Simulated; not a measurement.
**Charge state −1 of Cd_i (6-fold void) in CdS (P6_3mc)**

Aim: the structure, spin and electronic states of Cd_i (6-fold void) in CdS (P6_3mc) with charge −1. The model is a cell of 72 host atoms with 1 Cd put in.

Main program and level: unnamed code; plane-wave PAW DFT, r2SCAN; relaxation and single points of a defect supercell at fixed charge in a uniform background.

## Step 1: The structure

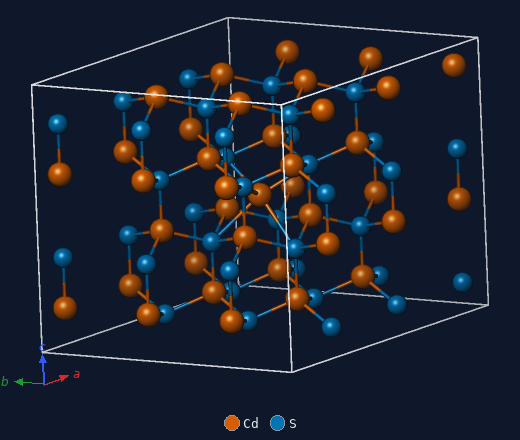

The starting structure, seen from a free direction (cadmium orange, sulfur blue). Bonds to atoms that aren't drawn are left out.

The cell holds 73 atoms: 37 Cd and 36 S. Its edges and angles: a = 12.492 Å, b = 12.492 Å, c = 13.535 Å, α = 90.0°, β = 90.0°, γ = 120.0°. It derives from CdS (space group P6_3mc). Nearest the centre at fractional (0.667, 0.667, 0.094): Cd73 at 0.00 Å, Cd66 at 2.72 Å, S68 at 2.72 Å, S60 at 2.72 Å, Cd58 at 2.72 Å, S36 at 2.72 Å, Cd34 at 2.72 Å, Cd65 at 3.20 Å. The cell carries charge −1.

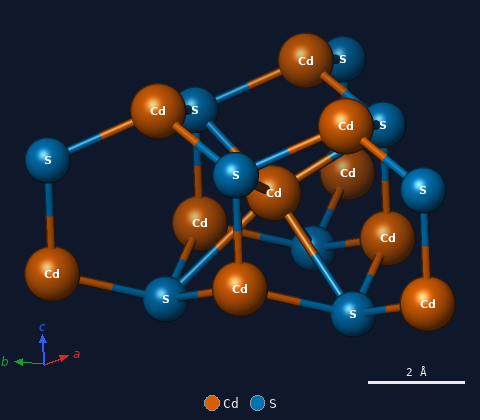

The atoms within 5 Å of the centre.

Coordinates:

```xyz
73
Lattice="12.4917 0.0000 0.0000 -6.2458 10.8181 0.0000 0.0000 0.0000 13.5350" Properties=species:S:1:pos:R:3 pbc="T T T"
Cd    2.0819    1.2020    3.3845
Cd    0.0000    2.4040    0.0007
S     2.0819    1.2020    5.9344
S     0.0000    2.4040    2.5506
Cd    2.0819    1.2020   10.1520
Cd    0.0000    2.4040    6.7682
S     2.0819    1.2020   12.7019
S     0.0000    2.4040    9.3181
Cd    0.0000    4.8080    3.3845
Cd   -2.0819    6.0101    0.0007
S     0.0000    4.8080    5.9344
S    -2.0819    6.0101    2.5506
Cd    0.0000    4.8080   10.1520
Cd   -2.0819    6.0101    6.7682
S     0.0000    4.8080   12.7019
S    -2.0819    6.0101    9.3181
Cd   -2.0819    8.4141    3.3845
Cd   -4.1639    9.6161    0.0007
S    -2.0819    8.4141    5.9344
S    -4.1639    9.6161    2.5506
Cd   -2.0819    8.4141   10.1520
Cd   -4.1639    9.6161    6.7682
S    -2.0819    8.4141   12.7019
S    -4.1639    9.6161    9.3181
Cd    6.2458    1.2020    3.3845
Cd    4.1639    2.4040    0.0007
S     6.2458    1.2020    5.9344
S     4.1639    2.4040    2.5506
Cd    6.2458    1.2020   10.1520
Cd    4.1639    2.4040    6.7682
S     6.2458    1.2020   12.7019
S     4.1639    2.4040    9.3181
Cd    4.1639    4.8080    3.3845
Cd    2.0819    6.0101    0.0007
S     4.1639    4.8080    5.9344
S     2.0819    6.0101    2.5506
Cd    4.1639    4.8080   10.1520
Cd    2.0819    6.0101    6.7682
S     4.1639    4.8080   12.7019
S     2.0819    6.0101    9.3181
Cd    2.0819    8.4141    3.3845
Cd    0.0000    9.6161    0.0007
S     2.0819    8.4141    5.9344
S     0.0000    9.6161    2.5506
Cd    2.0819    8.4141   10.1520
Cd    0.0000    9.6161    6.7682
S     2.0819    8.4141   12.7019
S     0.0000    9.6161    9.3181
Cd   10.4097    1.2020    3.3845
Cd    8.3278    2.4040    0.0007
S    10.4097    1.2020    5.9344
S     8.3278    2.4040    2.5506
Cd   10.4097    1.2020   10.1520
Cd    8.3278    2.4040    6.7682
S    10.4097    1.2020   12.7019
S     8.3278    2.4040    9.3181
Cd    8.3278    4.8080    3.3845
Cd    6.2458    6.0101    0.0007
S     8.3278    4.8080    5.9344
S     6.2458    6.0101    2.5506
Cd    8.3278    4.8080   10.1520
Cd    6.2458    6.0101    6.7682
S     8.3278    4.8080   12.7019
S     6.2458    6.0101    9.3181
Cd    6.2458    8.4141    3.3845
Cd    4.1639    9.6161    0.0007
S     6.2458    8.4141    5.9344
S     4.1639    9.6161    2.5506
Cd    6.2458    8.4141   10.1520
Cd    4.1639    9.6161    6.7682
S     6.2458    8.4141   12.7019
S     4.1639    9.6161    9.3181
Cd    4.1639    7.2121    1.2757
```

Known beforehand: the electronic dielectric constant, (6.29, 6.29, 6.38), and the static one, (9.82, 9.82, 10.49), computed on the host (DFPT, PBEsol, on the r2SCAN cell), and a cell off the functional's own equilibrium shifts the ionic part.

The cell's shortest repeat is 12.5 Å.

The total moment is held at 1 μB.

## Step 2: Relaxing the atoms, r2SCAN

Random displacements of about 0.05 Å break the site symmetry at the start, so that the relaxation can reach a distorted minimum if there is one. Forces are taken at one point at (¼, ¼, ¼). The cell holds 1 electron more than the neutral one, with a uniform background that keeps it neutral on the whole. The electron count is odd, so at least one spin is unpaired; this run locks the moment at 1 μB.

Input file qm1_M1.relax/input.yaml:

```yaml
crystal:
  lattice:
    - [4.16389211, -3.0e-08, 0.0]
    - [-2.08194603, 3.60603636, 0.0]
    - [0.0, 0.0, 6.76750658]
  atoms:
    - { symbol: Cd, position: [0.66666667, 0.33333333, 0.50010523] }
    - { symbol: Cd, position: [0.33333333, 0.66666667, 0.00010523] }
    - { symbol: S, position: [0.66666667, 0.33333333, 0.87689477] }
    - { symbol: S, position: [0.33333333, 0.66666667, 0.37689477] }
  supercell: [3, 3, 2]
  defects:
    - { interstitial: { symbol: Cd, position: [0.666667, 0.666667, 0.09425] } }
total_charge: -1
basis:
  ecutwfc: 500
  xc_grid: 2
hamiltonian:
  xc: r2scan
  pseudopotentials: { kind: paw, paw: { folder: soft_1 } }
kpoints:
  mp_grid: { grid: [1, 1, 1], shift: [0.25, 0.25, 0.25] }
magnetization:
  spin_polarized: true
  initial_magnetization: 1
  spin_locking: { lock_magnetization: hard }
scf:
  occupations: { method: fixed }
  max_iter: 80
output:
  forces: true
  charged_corrections: { epsilon: [6.29, 6.29, 6.38], static_epsilon: [9.82, 9.82, 10.49] }
relax:
  f_tol: 0.02
  max_steps: 80
  random_displacement: { amplitude: 0.05, seed: 5691 }
checkpoint:
  write: "../qm1_M1.relax.run"
  compress: false
  write_wavefunctions: true
  write_every: 100000
```

Command:

```sh
$ dft run input.yaml --threads 6 --pin off --max-ram 37683MiB --backend cuda --events-out ev --progress --plain --runs-dir out
```

Numbers of over 12 decimals in the logs are rounded to 6 here.

The program printed:

```text
[... repeated set-up lines and file paths are left out, and long positions are rounded to six places ...]
Warning: This run holds its total moment fixed (magnetization.spin_locking.lock_magnetization: hard) and mixes its density by anderson or broyden (scf.mixing.algorithm, typed or taken by auto). [...]
Engine: dft, x86_64-unknown-linux-gnu
Pseudopotentials: kind: paw
Pseudopotential: Cd, paw, valence charge 20, recommended cutoff 500 eV (meta_gga), soft_1/Cd.paw
Pseudopotential: S, paw, valence charge 6, recommended cutoff 500 eV (meta_gga), soft_1/S.paw
Functional definition: r2SCAN
  parameter k0 = 0.174
  parameter k1 = 0.065
  parameter a1 = 4.9479
  exchange = r2scan_x(k0 = k0, k1 = k1, a1 = a1)
  correlation = r2scan_c
device memory: the entry about to start is reckoned to put 13.8 GiB on a device that reports 69.0 GiB free
GPU FFT provider: cuFFT
GPU libraries: cuBLAS 13.8.2, cuFFT 12.4.0, cuSOLVER 12.3.4
Crystal: 73 atoms, lattice volume = 1829.072 Å³
Basis set: ecut = 500 eV, 46549 PW (Γ), exchange–correlation on 192×192×200 points (8 copies of the dense FFT grid, shifted against one another)
Bands: 575, of which v1, the nominal top of the filled ones, is band 479 counted from 1 (478 counted from 0)
Symmetry: 1 space group operations
k-points: 1
Non-local potential: Cd, projectors of the file, l = 0: 3, l = 1: 2, l = 2: 2, l = 3: 1
Non-local potential: S, projectors of the file, l = 0: 2, l = 1: 2, l = 2: 1
PAW form: soft (Blöchl's): semilocal exchange-correlation on the pseudo side does not see the compensation charge
PAW frozen core: Cd, regenerated for the run's functional (the file was generated under x = pbe(κ = 0.804, μ = 0.219515), c = pbe(β = 0.066725))
PAW frozen core: S, regenerated for the run's functional (the file was generated under x = pbe(κ = 0.804, μ = 0.219515), c = pbe(β = 0.066725))
PAW one-centre angular grid: Cd, 590 points (default); XC on 160 Gauss nodes
PAW one-centre angular grid: S, 302 points (default); XC on 160 Gauss nodes
Initial density: superposition of atomic densities (chi_scale 0.1, normalization cell, long waves kept (reshape's long-wave potential 0.17 eV rms))
Starting moments: Σ|m| = 1 μB on 73 of 73 sites
Initial wavefunctions: pseudopotential atomic-orbital guess
GPU buffer pool allocated for 921600 grid points (all kernels)
GPU transforms: local potential and band sums: pruned to the plane-wave sphere, on 96×96×100
Functional: x = r2scan, c = r2scan; τ floored in thin density (d = 2e-4 eV/Å³)
iter 1 solved again at ethr=1.42e-3 eV; its pass at ethr=3.10e-3 eV (dr2=1.36e1 eV) is discarded
SCF iter   1: F=—  HF=-338579.534885 eV  |F-HF|=—  |Δ(HF+E_count)|=         —  Δρ=1.45e-2 (↑1.39e-2 ↓1.45e-2)  dr2=1.36e1  dr2_τ=1.66e-1  dr2_m=5.68e-3  M=1.000 μB ∫|m|=1.000 μB  β_m=1.20  ethr=1.42e-3  ⟨swp⟩=1.0  Hψ=4584  notcnv=0  defer=184
preconditioner: auto → Resta (q_TF=auto, 2.449 Å⁻¹)  ε∞=4.4  [insulator: Δε(μ)=0.425 eV  Ē_g=12.192 eV  n_scr=454 (ndim 8)  ℏωp=22.3 eV  f_vac=0.080  ε∞_Penn≈4.4]
spin=Collinear: Resta preconditioning applied to the charge; magnetization (m = ρ↑ − ρ↓) channel mixes plain (no charge-response kernel on spin).
SCF iter   2: F=—  HF=-338579.573607 eV  |F-HF|=—  |Δ(HF+E_count)|=   3.87e-2  Δρ=1.02e-2 (↑1.02e-2 ↓1.02e-2)  dr2=6.67e0  dr2_τ=9.48e-2  dr2_m=1.06e-4  M=1.000 μB ∫|m|=1.030 μB  β_m=1.20  ethr=1.42e-3  ⟨swp⟩=2.0  Hψ=974  notcnv=0  defer=188  κ⁻¹=1.0e0(r=1)
SCF iter   3: F=—  HF=-338580.030072 eV  |F-HF|=—  |Δ(HF+E_count)|=   4.56e-1  Δρ=3.99e-3 (↑3.99e-3 ↓3.91e-3)  dr2=9.01e-1  dr2_τ=7.69e-3  dr2_m=4.70e-4  M=1.000 μB ∫|m|=1.074 μB  β_m=1.20  ethr=6.97e-4  ⟨swp⟩=3.0  Hψ=1880  notcnv=0  defer=189  κ⁻¹=5.5e-2(r=2)
SCF iter   4: F=—  HF=-338580.162297 eV  |F-HF|=—  |Δ(HF+E_count)|=   1.32e-1  Δρ=2.09e-3 (↑2.05e-3 ↓2.09e-3)  dr2=2.64e-1  dr2_τ=1.54e-3  dr2_m=1.11e-4  M=1.000 μB ∫|m|=1.072 μB  β_m=1.20  ethr=9.41e-5  ⟨swp⟩=2.0  Hψ=1041  notcnv=0  defer=189  κ⁻¹=1.8e-2(r=3)
SCF iter   5: F=—  HF=-338580.221258 eV  |F-HF|=—  |Δ(HF+E_count)|=   5.90e-2  Δρ=6.88e-4 (↑6.71e-4 ↓6.88e-4)  dr2=3.10e-2  dr2_τ=1.97e-4  dr2_m=1.09e-4  M=1.000 μB ∫|m|=1.068 μB  β_m=1.20  ethr=2.75e-5  ⟨swp⟩=2.0  Hψ=1789  notcnv=0  defer=189  κ⁻¹=1.2e-3(r=4)
SCF iter   6: F=—  HF=-338580.239803 eV  |F-HF|=—  |Δ(HF+E_count)|=   1.85e-2  Δρ=3.76e-4 (↑3.76e-4 ↓3.67e-4)  dr2=7.11e-3  dr2_τ=1.23e-4  dr2_m=1.34e-4  M=1.000 μB ∫|m|=1.072 μB  β_m=1.20  ethr=3.24e-6  ⟨swp⟩=2.0  Hψ=1559  notcnv=0  defer=189  κ⁻¹=5.1e-4(r=5)
SCF iter   7: F=—  HF=-338580.236503 eV  |F-HF|=—  |Δ(HF+E_count)|=   3.30e-3  Δρ=1.84e-4 (↑1.83e-4 ↓1.84e-4)  dr2=1.86e-3  dr2_τ=3.35e-5  dr2_m=5.47e-6  M=1.000 μB ∫|m|=1.070 μB  β_m=1.20  ethr=7.43e-7  ⟨swp⟩=2.0  Hψ=1370  notcnv=0  defer=189  κ⁻¹=7.2e-5(r=6)
SCF iter   8: F=—  HF=-338580.237806 eV  |F-HF|=—  |Δ(HF+E_count)|=   1.30e-3  Δρ=7.41e-5 (↑7.41e-5 ↓7.30e-5)  dr2=4.52e-4  dr2_τ=3.47e-6  dr2_m=1.68e-6  M=1.000 μB ∫|m|=1.069 μB  β_m=1.20  ethr=1.94e-7  ⟨swp⟩=2.0  Hψ=1187  notcnv=0  defer=189  κ⁻¹=1.9e-5(r=7)
SCF iter   9: F=—  HF=-338580.237932 eV  |F-HF|=—  |Δ(HF+E_count)|=   1.26e-4  Δρ=3.04e-5 (↑2.86e-5 ↓3.04e-5)  dr2=4.97e-5  dr2_τ=9.25e-7  dr2_m=6.18e-7  M=1.000 μB ∫|m|=1.069 μB  β_m=1.20  ethr=4.73e-8  ⟨swp⟩=2.0  Hψ=1900  notcnv=0  defer=189  κ⁻¹=5.6e-6(r=8)
SCF iter  10: F=—  HF=-338580.237946 eV  |F-HF|=—  |Δ(HF+E_count)|=   1.35e-5  Δρ=2.04e-5 (↑2.04e-5 ↓1.95e-5)  dr2=1.52e-5  dr2_τ=5.01e-7  dr2_m=1.40e-7  M=1.000 μB ∫|m|=1.069 μB  β_m=1.20  ethr=5.19e-9  ⟨swp⟩=2.0  Hψ=1836  notcnv=0  defer=189  κ⁻¹=1.8e-6(r=8)
SCF iter  11: F=-338580.237957 eV  HF=-338580.237959 eV  |F-HF|=1.56e-6  |Δ(HF+E_count)|=   1.33e-5  Δρ=1.02e-5 (↑9.70e-6 ↓1.02e-5)  dr2=3.35e-6  dr2_τ=1.30e-7  dr2_m=7.61e-8  M=1.000 μB ∫|m|=1.069 μB  ethr=1.04e-9  ⟨swp⟩=4.0  Hψ=3636  notcnv=0
SCF 1 converged in 11 iterations: F = -338580.237957 eV  dr2 = 3.35e-6
  greatest PAW one-centre occupation: 1.002 electrons in one spin orbital (limit 2), on the Cd atom at site 72 (counted from 0), in its partial waves of l = 0
relax step   1: F+E_penalty+E_count = -338580.23795731 eV  Δ(F+E_penalty+E_count) = +0.000e0 eV  max|allowed force component| = 1.185e0 eV/Å  Δτ_max = 0.0000 Å  (11 SCF iters, dr2 threshold 1.00e-5 eV, accepted)
[... the SCF cycles and remarks between the steps are left out from here to the last step ...]
relax step   2: F+E_penalty+E_count = -338581.49601758 eV  Δ(F+E_penalty+E_count) = -1.258e0 eV  max|allowed force component| = 2.791e-1 eV/Å  Δτ_max = 0.1942 Å  (8 SCF iters, dr2 threshold 8.77e-5 eV, accepted)
[...]
SCF iter   5: F=—  HF=-338581.581309 eV  |F-HF|=—  |Δ(HF+E_count)|=   2.62e-2  Δρ=1.75e-5 (↑1.75e-5 ↓1.73e-5)  dr2=3.36e-5  dr2_τ=1.83e-7  dr2_m=7.88e-8  M=1.000 μB ∫|m|=1.066 μB  β_m=1.20  ethr=1.58e-8  ⟨swp⟩=2.0  Hψ=1925  notcnv=0  defer=180  κ⁻¹=4.3e-5(r=4)
SCF iter   6: F=—  HF=-338581.581317 eV  |F-HF|=—  |Δ(HF+E_count)|=   8.77e-6  Δρ=1.29e-5 (↑1.29e-5 ↓1.25e-5)  dr2=5.42e-6  dr2_τ=1.15e-7  dr2_m=1.42e-8  M=1.000 μB ∫|m|=1.066 μB  β_m=1.20  ethr=3.51e-9  ⟨swp⟩=2.0  Hψ=1869  notcnv=0  defer=180  κ⁻¹=8.9e-6(r=5)
SCF iter   7: F=—  HF=-338581.581319 eV  |F-HF|=—  |Δ(HF+E_count)|=   1.96e-6  Δρ=6.82e-6 (↑6.14e-6 ↓6.82e-6)  dr2=1.05e-6  dr2_τ=3.23e-8  dr2_m=2.67e-8  M=1.000 μB ∫|m|=1.066 μB  β_m=1.20  ethr=5.66e-10  ⟨swp⟩=2.0  Hψ=1925  notcnv=0  defer=180  κ⁻¹=4.7e-6(r=6)
SCF iter   8: F=—  HF=-338581.581320 eV  |F-HF|=—  |Δ(HF+E_count)|=   8.82e-7  Δρ=2.46e-6 (↑2.46e-6 ↓2.30e-6)  dr2=3.03e-7  dr2_τ=2.56e-9  dr2_m=1.71e-9  M=1.000 μB ∫|m|=1.066 μB  β_m=1.20  ethr=1.10e-10  ⟨swp⟩=2.0  Hψ=1927  notcnv=0  defer=180  κ⁻¹=6.8e-7(r=7)
SCF iter   9: F=—  HF=-338581.581320 eV  |F-HF|=—  |Δ(HF+E_count)|=   1.76e-7  Δρ=8.50e-7 (↑8.21e-7 ↓8.50e-7)  dr2=5.82e-8  dr2_τ=4.28e-10  dr2_m=1.01e-9  M=1.000 μB ∫|m|=1.066 μB  β_m=1.20  ethr=1.04e-11  ⟨swp⟩=4.0  Hψ=3583  notcnv=0  κ⁻¹=2.1e-7(r=8)
SCF iter  10: F=-338581.581320 eV  HF=-338581.581320 eV  |F-HF|=6.52e-9  |Δ(HF+E_count)|=   1.15e-8  Δρ=5.96e-7 (↑5.96e-7 ↓5.78e-7)  dr2=1.45e-8  dr2_τ=1.26e-10  dr2_m=1.94e-10  M=1.000 μB ∫|m|=1.066 μB  ethr=6.08e-12  ⟨swp⟩=3.0  Hψ=2713  notcnv=0
SCF 6 converged in 10 iterations: F = -338581.581320 eV  dr2 = 1.45e-8
relax step   6: F+E_penalty+E_count = -338581.58132044 eV  Δ(F+E_penalty+E_count) = -8.648e-4 eV  max|allowed force component| = 1.961e-2 eV/Å  Δτ_max = 0.0161 Å  (10 SCF iters, accepted)
NSCF: frozen V_eff on 1 k-points
the band table was solved once a step of the walk had ended and its energy, with any forces and stress, was formed, with the checks that follow a solve (5650 applications of the Hamiltonian). They found nothing against the state; [...]
iter 1 solved again at ethr=1.52e-12 eV; its pass at ethr=3.10e-3 eV (dr2=1.46e-8 eV) is discarded
SCF iter   1: F=—  HF=-338581.581320 eV  |F-HF|=—  |Δ(HF+E_count)|=         —  Δρ=5.97e-7 (↑5.97e-7 ↓5.79e-7)  dr2=1.45e-8  dr2_τ=1.26e-10  dr2_m=1.95e-10  M=1.000 μB ∫|m|=1.066 μB  β_m=1.20  ethr=1.52e-12  ⟨swp⟩=2.0  Hψ=4153  notcnv=0
SCF iter   2: F=-338581.581320 eV  HF=-338581.581320 eV  |F-HF|=4.31e-9  |Δ(HF+E_count)|=   7.92e-9  Δρ=4.40e-7 (↑4.32e-7 ↓4.40e-7)  dr2=9.19e-9  dr2_τ=7.88e-11  dr2_m=2.04e-11  M=1.000 μB ∫|m|=1.066 μB  ethr=1.52e-12  ⟨swp⟩=2.5  Hψ=2116  notcnv=0
SCF 7 converged in 2 iterations: F = -338581.581320 eV  dr2 = 9.19e-9
NSCF: frozen V_eff on 1 k-points
the band table was solved once a step of the walk had ended and its energy, with any forces and stress, was formed, with the checks that follow a solve (4085 applications of the Hamiltonian). They found nothing against the state; [...]
SCF converged after 2 iterations
Stability not checked: this state was not tested for a lower state beside it, because the mixer in use, unlike msr1, does not test its closes by its own steps (another_mixer; see scf.mixing.algorithm and scf.lower_state_search)
Magnetization: 1.0000 μB (479.0000 up, 478.0000 down)
Absolute magnetization: 1.0776 μB (∫|ρ↑−ρ↓|, with the PAW one-centre terms)
Spin contamination: 0.0003 ħ² per cell (⟨S²⟩ above its minimum at these occupations)
Per-site moments (μB) at R_I (Å): [(0.00527378, 1.046546), (0.00562848, 1.047451), (0.010207, 1.044649), [... 70 left out ...]
Free energy (F): -338581.581320 eV
Harris-Foulkes:  -338581.581320 eV  (|F-HF|=4.31e-9)
Internal energy: -338581.581320 eV  (E = F + TS)
E sigma→0 (E₀):  -338581.581320 eV
Fermi energy:    9.256327 (↑ 9.256327, ↓ 8.205138) eV
--- Per-component energies (eV) ---
  E_band       = -19808.857108
  E_kinetic    = 20108.501886
  E_local      = -151038.236821  (includes V_loc(G=0)·N_el)
  E_nonlocal   = 5733.371641
  E_hartree    = 68859.897206
  E_xc         = -8528.328341
  E_vxc        = -11232.567855  (∫ρ·V_xc dr)
  E_paw        = -174722.309391  (= ΣΔE_a)
  E_vpaw       = -21802.376410  (= ΣTr[D̂ρ^β])
  E_aug_tail   = 0.000393  (compensation charges beyond the density's cutoff)
  E_vtau       = 702.655562  (kinetic-family band-sum trace: ∫τ·v_τ [+ j·A + Jᵃ·Aᵃ] dr)
  E_ewald      = -98969.629996
  E_core_change = -24.847897  (= ΣΔE_core)
  E_smearing   = -0.000000  (= −TS)
  E_closure    = -0.000000  (closes the sum)
  E_deformation_potential = -12.699246  (in the stress; not in F)
  Σ components = -338581.581320   (vs F -338581.581320, Δ=0.00e0)
--- Forces (eV/Å), atoms counted from 1 ---
  atom   1  Cd     0.00078122    -0.00166801     0.00544319
  atom   2  Cd    -0.00110685     0.00170902     0.00279732
  [... 31 atoms left out ...]
  atom  34  Cd    -0.00616083     0.00262881     0.00334097
  [... 1 atom left out ...]
  atom  36  S      0.00081421    -0.01086462    -0.00882163
  [... 4 atoms left out ...]
  atom  41  Cd     0.00019296     0.00226044     0.00606300
  [... 16 atoms left out ...]
  atom  58  Cd    -0.00037205    -0.00255828     0.01426031
  [... 1 atom left out ...]
  atom  60  S     -0.00463157     0.01879172    -0.01072654
  [... 4 atoms left out ...]
  atom  65  Cd    -0.00782175    -0.00864400     0.01241607
  atom  66  Cd    -0.00503803    -0.00313824     0.00820725
  [... 1 atom left out ...]
  atom  68  S      0.01962412    -0.00301241    -0.01266651
  [... 2 atoms left out ...]
  atom  71  S     -0.00283049    -0.00136486    -0.00338981
  [... 1 atom left out ...]
  atom  73  Cd    -0.00290657     0.00112887     0.01377607
  max |Σ_I F_I| component: 8.30e-4 eV/Å
--- Charged-cell corrections in eV (Makov–Payne, q = -1.000 e, ε = [9.820, 9.820, 10.490]) ---
  F (periodic)     = -338581.581320  (uncorrected; the corrections below are reported, never added to it)
  E_corr1          = +0.166944  (monopole, q²α_M/2ε̄L, of the cell on which ε is isotropic)
  F Makov-Payne    = -338581.414376  (F + E_corr1; no measured alignment; for a localised charge, not one spread in a band: unchecked)
  no potential alignment in this run, which stands beside a crystal: run the host's input off dft write-host-input, and read the two finished runs by dft place-levels (neither reads a slab, a wire or a sheet, whose cell leaves a vacuum)
--- Band table (eV) ---
  k-point 0 ↑: bands = ["-97.6289", "-97.6209", "-97.6198", "-97.5942", [... 567 left out ...] "14.0063", "14.0301", "14.0898", "14.1351"]
  k-point 0 ↓: bands = ["-97.6286", "-97.6202", "-97.6195", "-97.5934", [... 567 left out ...] "14.0245", "14.0492", "14.1083", "14.1543"]
--- Relaxed structure (6 steps of the walk, 5 accepted, 0 SCFs on fresh bases) ---
  F+E_penalty+E_count = -338581.58132044 eV   max|allowed force component| = 1.961e-2 eV/Å
  atoms:
    - { symbol: Cd, position: [0.222426, 0.110820, 0.248300] }
    - { symbol: Cd, position: [0.111910, 0.222173, 0.000590] }
    [... 31 atoms left out ...]
    - { symbol: Cd, position: [0.442898, 0.554731, -0.005477] }
    [... 1 atom left out ...]
    - { symbol: S, position: [0.433393, 0.551184, 0.197635] }
    [... 4 atoms left out ...]
    - { symbol: Cd, position: [0.553846, 0.780507, 0.254266] }
    [... 16 atoms left out ...]
    - { symbol: Cd, position: [0.779609, 0.554300, -0.007133] }
    [... 1 atom left out ...]
    - { symbol: S, position: [0.783566, 0.548600, 0.194946] }
    [... 4 atoms left out ...]
    - { symbol: Cd, position: [0.891670, 0.779109, 0.252089] }
    - { symbol: Cd, position: [0.779046, 0.890589, -0.006095] }
    [... 1 atom left out ...]
    - { symbol: S, position: [0.782349, 0.900932, 0.196372] }
    [... 2 atoms left out ...]
    - { symbol: S, position: [0.896522, 0.780562, 0.929660] }
    [... 1 atom left out ...]
    - { symbol: Cd, position: [0.667097, 0.666461, 0.102781] }
```

Elapsed: 29 s, on 1 × NVIDIA H100 80GB HBM3 with 6 threads of AMD EPYC 7R13 (Zen 3), shared host; peak memory 4.8 GiB.

(Continued in part 2 of 2.)

[Logs are printed without paths, hosts, clocks, repeated set-up lines and the standing remarks that a program may print on its own settings, such as how far it seeks lower states.]

[Hosts, paths, dates, database ids (printed as entryN), source tags and the programs' standing remarks are cut or masked in the printed files.]

[A defect's name tells the site on which it was built; relaxed atoms can leave that site.]

[For some hosts the program warned that the k-mesh of the response run may be too coarse for force constants and the static dielectric constant; such warnings are not shown here.]
